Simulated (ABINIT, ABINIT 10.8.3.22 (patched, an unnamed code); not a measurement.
# Quasiparticle gap of BaTe (Fm-3m) in ABINIT

Aim: the G0W0 gap of BaTe (Fm-3m) on PBE, step by step.

Calculated with ABINIT 10.8.3.22 (patched build); PBE and many-body steps on it, plane waves.

The database entry behind the starting cell differs from later determinations by our own check (about 0.2 % short), so it need not match the best structure at ambient conditions.

**1. Set-up**

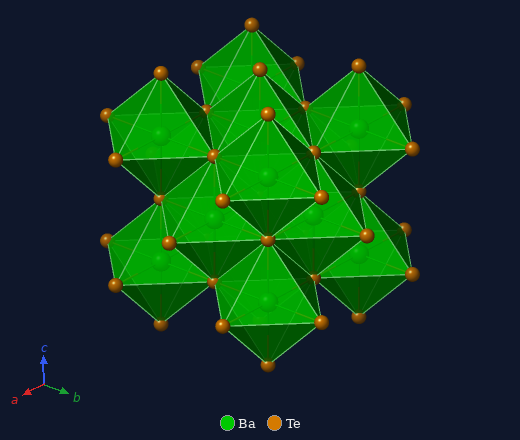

Start, viewed from a free direction; barium green, tellurium orange. This picture shows the conventional cell, with its axes. Some periodic images of atoms are drawn too.

Structure file:

```cif
data_structure
_symmetry_space_group_name_H-M 'P 1'
_symmetry_Int_Tables_number 1
_cell_length_a 4.9398
_cell_length_b 4.9398
_cell_length_c 4.9398
_cell_angle_alpha 60.000
_cell_angle_beta 60.000
_cell_angle_gamma 60.000
_cell_volume 85.24
loop_
_atom_site_label
_atom_site_type_symbol
_atom_site_fract_x
_atom_site_fract_y
_atom_site_fract_z
_atom_site_occupancy
Ba1 Ba 0.00000 0.00000 0.00000 1
Te2 Te 0.50000 0.50000 0.50000 1
```

The cell and positions come from the Crystallography Open Database and are kept as given unless a step says otherwise. Spin-orbit coupling is left out unless a step names it.

**2. Ground state**

This step: ABINIT 10.8.3.22 (patched build); DFT, PBE, plane waves, norm-conserving pseudopotentials.

The ground-state density comes first.

run.abi reads:

```
acell 3*1.0 Angstrom
rprim 
  -0.000000000000 3.493000000000 3.493000000000
  3.493000000000 -0.000000000000 3.493000000000
  3.493000000000 3.493000000000 -0.000000000000
ntypat 2
znucl 56 52
natom 2
typat 1 2
xred 
  0.000000000000 0.000000000000 0.000000000000
  0.500000000000 0.500000000000 0.500000000000
pp_dirpath "pseudos"
pseudos "Ba.upf, Te.upf"
ecut 34
ngkpt 6 6 6
nshiftk 1
shiftk 0 0 0
kptopt 1
chksymbreak 0
nband 18
occopt 1
tolvrs 1e-10
nstep 60
prtwf 0
optforces 0
optstress 0
indata_prefix "in"
outdata_prefix "out"
tmpdata_prefix "tmp"
```

Command:

```sh
$ abinit run.abi > log
```

Numbers of over 12 decimals in the logs are rounded to 6 here.

Output:

```text
.Version 10.8.3.22 of ABINIT. v10.8.2 released Aug 2026.

 Symmetries : space group Fm -3 m (#225); Bravais cF (face-center cubic)
================================================================================
 Values of the parameters that define the memory need of the present run
     intxc =       0    ionmov =       0      iscf =       7    lmnmax =       6
     lnmax =       6     mgfft =      50  mpssoang =       3    mqgrid =    3001
     natom =       2  nloc_mem =       1    nspden =       1   nspinor =       1
    nsppol =       1      nsym =      48    n1xccc =    2501    ntypat =       2
    occopt =       1   xclevel =       2
-    mband =          18        mffmem =           1         mkmem =          16
       mpw =        5472          nfft =      125000          nkpt =          16
================================================================================
  Rough estimation (10% accuracy) of disk space for files :
================================================================================

--------------------------------------------------------------------------------
------------- Echo of variables that govern the present computation ------------
--------------------------------------------------------------------------------
 -outvars: echo values of preprocessed input variables --------
            acell      1.8897261259E+00  1.8897261259E+00  1.8897261259E+00 Bohr

      chksymbreak           0
             ecut      3.40000000E+01 Hartree
-          fftalg         112

              ixc     -101130
              kpt      0.00000000E+00  0.00000000E+00  0.00000000E+00
                       1.66666667E-01  0.00000000E+00  0.00000000E+00
                       3.33333333E-01  0.00000000E+00  0.00000000E+00
                       5.00000000E-01  0.00000000E+00  0.00000000E+00
                       1.66666667E-01  1.66666667E-01  0.00000000E+00
                       3.33333333E-01  1.66666667E-01  0.00000000E+00
                       5.00000000E-01  1.66666667E-01  0.00000000E+00
                      -3.33333333E-01  1.66666667E-01  0.00000000E+00
                      -1.66666667E-01  1.66666667E-01  0.00000000E+00
   [... 5 further rows ...]
                      -3.33333333E-01  3.33333333E-01  1.66666667E-01
                      -3.33333333E-01  5.00000000E-01  1.66666667E-01
         kptrlatt        6    0    0      0    6    0      0    0    6
          kptrlen      5.60097586E+01
P           mkmem          16
            natom           2
            nband          18
            ngfft          50      50      50
             nkpt          16
            nstep          60
             nsym          48
           ntypat           2
              occ      2.000000  2.000000  2.000000  2.000000  2.000000  2.000000
                       2.000000  2.000000  2.000000  2.000000  2.000000  2.000000
                       2.000000  0.000000  0.000000  0.000000  0.000000  0.000000
        optforces           0
        optstress           0
            prtwf           0
            rprim     -0.0000000000E+00  3.4930000000E+00  3.4930000000E+00
[...]
spgroup         225

           tolvrs      1.00000000E-10

             xred      0.0000000000E+00  0.0000000000E+00  0.0000000000E+00
[...]
znucl       56.00000   52.00000

================================================================================

 chkinp: Checking input parameters for consistency.

================================================================================
== DATASET  1 ==================================================================
-   mpi_nproc: 1, omp_nthreads: -1 (-1 if OMP is not activated)

--- !DatasetInfo
iteration_state: {dtset: 1, }
dimensions: {natom: 2, nkpt: 16, mband: 18, nsppol: 1, nspinor: 1, nspden: 1, mpw: 5472, }
cutoff_energies: {ecut:  34.0, pawecutdg:  -1.0, }
electrons: {nelect:   2.60000000E+01, charge:   0.00000000E+00, occopt:   1.00000000E+00, tsmear:   1.00000000E-02, }

 Real(R)+Recip(G) space primitive vectors, cartesian coordinates (Bohr,Bohr^-1):
 R(1)=  0.0000000  6.6008134  6.6008134  G(1)= -0.0757482  0.0757482  0.0757482
 R(2)=  6.6008134  0.0000000  6.6008134  G(2)=  0.0757482 -0.0757482  0.0757482
 R(3)=  6.6008134  6.6008134  0.0000000  G(3)=  0.0757482  0.0757482 -0.0757482
 Unit cell volume ucvol=  5.7520461E+02 bohr^3
 Angles (23,13,12)=  6.00000000E+01  6.00000000E+01  6.00000000E+01 degrees

 getcut: wavevector=  0.0000  0.0000  0.0000  ngfft=  50  50  50
         ecut(hartree)=     34.000   => boxcut(ratio)=   2.04139

--- Pseudopotential description ------------------------------------------------
- Ba Generated using ONCVPSP code by D. R. Hamann
- 56.00000  10.00000  171031                  znucl, zion, pspdat
12 -101130 2 -1 1958                          pspcod,pspxc,lmax,lloc,mmax
     nproj     2     2     2
  pspatm : epsatm=   26.75150155
         --- l  ekb(1:nproj) -->
[...]
pspatm: atomic psp has been read  and splines computed

- Te Generated using ONCVPSP code by D. R. Hamann
- 52.00000  16.00000  171031                  znucl, zion, pspdat
12 -101130 2 -1 1294                          pspcod,pspxc,lmax,lloc,mmax
     nproj     2     2     2
  pspatm : epsatm=   36.72599971
         --- l  ekb(1:nproj) -->
[...]
2   -5.988876   -1.858037
 pspatm: atomic psp has been read  and splines computed

   1.65041503E+03                                ecore*ucvol(ha*bohr**3)
--------------------------------------------------------------------------------

_setup2: Arith. and geom. avg. npw (full set) are    5446.310    5446.290

================================================================================

--- !BeginCycle
iteration_state: {dtset: 1, }
solver: {iscf: 7, nstep: 60, nline: 4, wfoptalg: 0, }
tolerances: {tolvrs: 1.00E-10, }

     iter   Etot(hartree)      deltaE(h)  residm     vres2
 ETOT  1  -132.97087264601    -1.330E+02 7.072E-01 5.501E+01
 ETOT  2  -133.08011765568    -1.092E-01 4.612E-03 3.914E+00
 ETOT  3  -133.08074402049    -6.264E-04 4.255E-04 1.136E-01
 ETOT  4  -133.08074975497    -5.734E-06 4.372E-04 1.364E-02
 ETOT  5  -133.08075025555    -5.006E-07 3.298E-04 1.105E-03
 ETOT  6  -133.08075030387    -4.832E-08 2.112E-04 3.496E-05
 ETOT  7  -133.08075030570    -1.837E-09 2.023E-04 5.820E-07
 ETOT  8  -133.08075030581    -1.115E-10 1.169E-04 2.521E-08
 ETOT  9  -133.08075030581     1.762E-12 1.058E-04 2.196E-10
 ETOT 10  -133.08075030581     4.036E-12 5.779E-05 2.127E-12

 At SCF step   10       vres2   =  2.13E-12 < tolvrs=  1.00E-10 =>converged.

--- !ResultsGS
iteration_state: {dtset: 1, }
comment   : Summary of ground state results
lattice_vectors:
- [ -0.0000000,   6.6008134,   6.6008134, ]
- [  6.6008134,  -0.0000000,   6.6008134, ]
- [  6.6008134,   6.6008134,  -0.0000000, ]
lattice_lengths: [   9.33496,    9.33496,    9.33496, ]
lattice_angles: [ 60.000,  60.000,  60.000, ] # degrees, (23, 13, 12)
lattice_volume:   5.7520461E+02
convergence: {deltae:  4.036E-12, res2:  2.127E-12, residm:  5.779E-05, diffor:  0.000E+00, }
etotal    :  -1.33080750E+02
entropy   :   0.00000000E+00
fermie    :   1.33616166E-01
cartesian_stress_tensor: null
pressure_GPa: null
xred      :
- [  0.0000E+00,   0.0000E+00,   0.0000E+00, Ba]
- [  5.0000E-01,   5.0000E-01,   5.0000E-01, Te]
cartesian_forces: null
force_length_stats: {min: null, max: null, mean: null, }

 Integrated electronic density in atomic spheres:
 ------------------------------------------------
 Atom  Sphere_radius  Integrated_density
    1        2.00000          5.18771029
    2        2.00000         11.93049629
================================================================================

 ----iterations are completed or convergence reached----

 Mean square residual over all n,k,spin=   24.467E-08; max=  57.793E-06
 reduced coordinates (array xred) for    2 atoms
       0.000000000000      0.000000000000      0.000000000000
       0.500000000000      0.500000000000      0.500000000000
 rms dE/dt=  0.0000E+00; max dE/dt=  0.0000E+00; dE/dt below (all hartree)
    1       0.000000000000      0.000000000000      0.000000000000
    2       0.000000000000      0.000000000000      0.000000000000

 cartesian coordinates (angstrom) at end:
    1      0.000000     0.000000     0.000000
    2      3.493000     3.493000     3.493000
 length scales=  1.889726125908  1.889726125908  1.889726125908 bohr
              =  1.000000000000  1.000000000000  1.000000000000 angstroms
 prteigrs : about to open file out_EIG
 Fermi (or HOMO) energy (hartree) =   0.13362   Average Vxc (hartree)=  -0.31650
 Eigenvalues (hartree) for nkpt=  16  k points:
 kpt#   1, nband= 18, wtk=  0.00463, kpt=  0.0000  0.0000  0.0000 (reduced coord)
  -1.15237   -1.15237   -1.15202   -1.15202   -1.15202   -0.85830   -0.31210   -0.31210
  -0.31210   -0.21706    0.13362    0.13362    0.13362    0.24209    0.24232    0.24232
   0.24232    0.26525
 prteigrs : prtvol=0 or 1, do not print more k-points.

--- !EnergyTerms
iteration_state     : {dtset: 1, }
comment             : Components of total free energy in Hartree
kinetic             :  6.34345605591481E+01
hartree             :  3.49334269129719E+01
xc                  : -3.13434057337857E+01
Ewald energy        : -7.50258079633520E+01
psp_core            :  2.86926602702959E+00
local_psp           : -1.01971350045415E+02
non_local_psp       : -2.59774400624060E+01
total_energy        : -1.33080750305809E+02
total_energy_eV     : -3.62131169847632E+03
band_energy         : -1.49672873647019E+01

== END DATASET(S) ==============================================================
================================================================================

 -outvars: echo values of variables after computation  --------
           etotal     -1.3308075031E+02
            nband          18
             nkpt          16
          spgroup         225
 [... the other variables as echoed above ...]

 Calculation completed.
```

Wall time 42 s (1 MPI rank of Arm Neoverse V2, shared host); peak memory 0.11 GiB.

Numbers from this step:

- total energy: -3621.3117 eV
- gap: 1.541 eV
- k of the valence top: 0, 0, 0
- k of the conduction bottom: 0.5, 0.5, 0
- least direct gap: 1.914 eV

The gap is indirect, with the least direct gap 0.37 eV higher.

(Continued in part 2 of 3.)

[Paths, hosts, dates, memory and timing lines, banners, echoed tables and standing remarks are left out of the program output.]

[Logs are printed without paths, hosts, clocks, repeated set-up lines and the standing remarks that a program may print on its own settings, such as how far it seeks lower states.]

[Runs of the session that timed out or met a known fault of the program may be left out.]

[Hosts, paths, dates, database ids (printed as entryN), source tags and the programs' standing remarks are cut or masked in the printed files.]

[G0W0 gaps are taken among the corrected bands and points alone; a level outside them can change the order at an edge.]

[Where the unnamed code stands beside ABINIT at settings called matched, ABINIT's density can come from a denser mesh and the files from another edition; pairs whose starting gaps differed by over 0.03 eV were left out, so agreement reads better than it is.]
